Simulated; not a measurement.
## Single-point calculation of Al2H2F

System: Al2H2F, multiplicity 2.
Method: UHF-CCSD(T), frozen core/def2-TZVPP.

The geometry comes from this level: PBE0-D4/def2-TZVP.

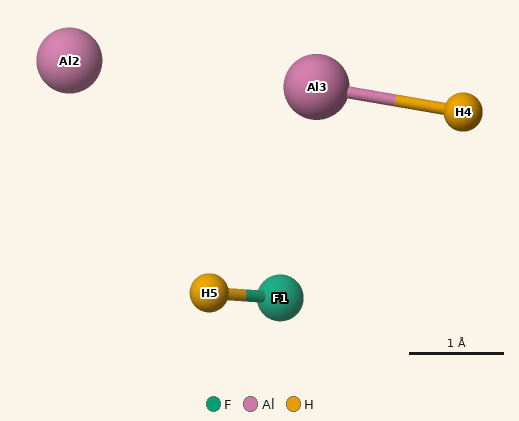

*The structure as given in the input (ball-and-stick view, seen at a tilt; atoms are numbered from 1 in the order of the input). Sticks mark near contacts.*

Bond lengths as drawn: Al–H 1.61 Å and F–H 0.94 Å.

### Input
```yaml
crystal:
  periodic: [false, false, false]
  atoms:
    - {symbol: F, position_ang: [-0.285855, -2.231556, 0.888035]}
    - {symbol: Al, position_ang: [-0.998965, 0.604071, 2.634220]}
    - {symbol: Al, position_ang: [-0.508017, -0.037021, 0.076898]}
    - {symbol: H, position_ang: [-0.122673, -0.490387, -1.422203]}
    - {symbol: H, position_ang: [0.194493, -1.863922, 1.611277]}
basis:
  gaussian: {orbitals: def2-TZVPP}
magnetization: {spin_polarized: true, initial_magnetization: 1}
correlation: {method: ccsd_t}
scf: {omitted_lower_state_checks: [cluster_reference]}
```

Machine: 2 threads of Arm Neoverse V2, 23 GiB of memory available, shared host.

Command:
```bash
dft run in.yaml --threads 2 --pin off --events-out ev --progress --plain --max-ram 4352MiB
```

### What the program printed
```
Functional definition: HF
  name "HF"
  cite "Fock, Z. Phys. 61, 126 (1930) doi:10.1007/BF01340294"
  parent pbe
  exchange = exact_x
  correlation = 0
these checks for a lower state are left out or cut short: cluster_reference
879 factors; integrals over basis functions are off by at most 1.1e-3 eV
mean field evaluation 1: about -15900.8029 eV, gradient 1.7e1 eV
mean field evaluation 2: about -15900.8080 eV, gradient 1.7e1 eV
mean field evaluation 4: about -15902.5761 eV, gradient 2.1e0 eV
mean field evaluation 8: about -15902.7088 eV, gradient 3.0e-1 eV
mean field evaluation 16: about -15902.7473 eV, gradient 9.0e-2 eV
mean field evaluation 32: about -15902.7775 eV, gradient 2.8e-6 eV
mean field evaluation 64: about -15902.2926 eV, gradient 2.1e0 eV
mean field -15902.77745221 eV, -584.4162920791 hartree, gradient 2.8e-6 eV, S^2 1.082527; 9 other end points of the search recorded, 0 dependent functions left out
11 core orbitals not correlated: weight in the atoms' cores, before any rotation towards them, 1.000 or more for the frozen orbitals, at most 0.000 for the correlated occupied ones
reference -15902.77745221 eV, -584.4162920791 hartree; 8, 7 occupied and 124, 125 virtual orbitals, 879 factors
second order -10.47754452 eV of doubles, -0.00000000 eV of singles
cycle   1  -10.88445617 eV  change   -4.1e-1 eV  update   1.0e-1
cycle   2  -11.28229004 eV  change   -4.0e-1 eV  update   5.2e-2
cycle   3  -11.39506126 eV  change   -1.1e-1 eV  update   3.7e-2
cycle   4  -11.41202166 eV  change   -1.7e-2 eV  update   2.6e-2
cycle   5  -11.45274276 eV  change   -4.1e-2 eV  update   1.8e-2
cycle   6  -11.47764463 eV  change   -2.5e-2 eV  update   1.1e-2
cycle   7  -11.47946052 eV  change   -1.8e-3 eV  update   5.7e-3
cycle   8  -11.48438129 eV  change   -4.9e-3 eV  update   3.2e-3
cycle   9  -11.48696148 eV  change   -2.6e-3 eV  update   1.7e-3
cycle  10  -11.48559247 eV  change    1.4e-3 eV  update   8.3e-4
cycle  11  -11.48617607 eV  change   -5.8e-4 eV  update   3.9e-4
cycle  12  -11.48625260 eV  change   -7.7e-5 eV  update   1.7e-4
cycle  13  -11.48637212 eV  change   -1.2e-4 eV  update   9.4e-5
cycle  14  -11.48643790 eV  change   -6.6e-5 eV  update   5.6e-5
cycle  15  -11.48644341 eV  change   -5.5e-6 eV  update   3.8e-5
cycle  16  -11.48642310 eV  change    2.0e-5 eV  update   2.8e-5
cycle  17  -11.48642002 eV  change    3.1e-6 eV  update   2.2e-5
cycle  18  -11.48641780 eV  change    2.2e-6 eV  update   1.9e-5
cycle  19  -11.48642379 eV  change   -6.0e-6 eV  update   1.5e-5
```

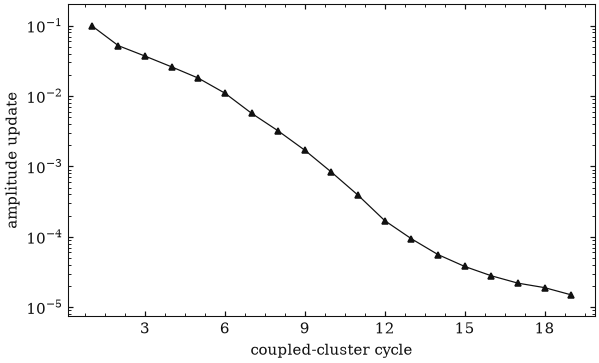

*Convergence of the coupled-cluster equations: amplitude update against the coupled-cluster cycle.*

The residual falls at every step.

```
perturbative correction -0.39275105 eV, -0.0144333349 hartree
Total energy: -15914.65662705 eV, -584.8528437024 hartree
Checks for a lower state left out: cluster_reference
```

### Results in brief

```json
{"quantity": "outcome", "value": "converged"}
{"quantity": "total energy", "value": "−15914.6566 eV"}
{"quantity": "mean-field energy", "value": "−15902.7775 eV"}
{"quantity": "CCSD correlation", "value": "−11.4864 eV"}
{"quantity": "(T) correction", "value": "−0.3928 eV"}
{"quantity": "T1 diagnostic", "value": "0.062"}
{"quantity": "⟨S²⟩", "value": "1.083"}
{"quantity": "SCF solution under orbital rotations", "value": "stable"}
{"quantity": "wall time", "value": "35 s (CPU time 68 s)"}
{"quantity": "peak memory", "value": "1.7 GiB"}
```

### Notes

⟨S²⟩ is 1.08 against 0.75 for a pure state: the solution is spin-contaminated.
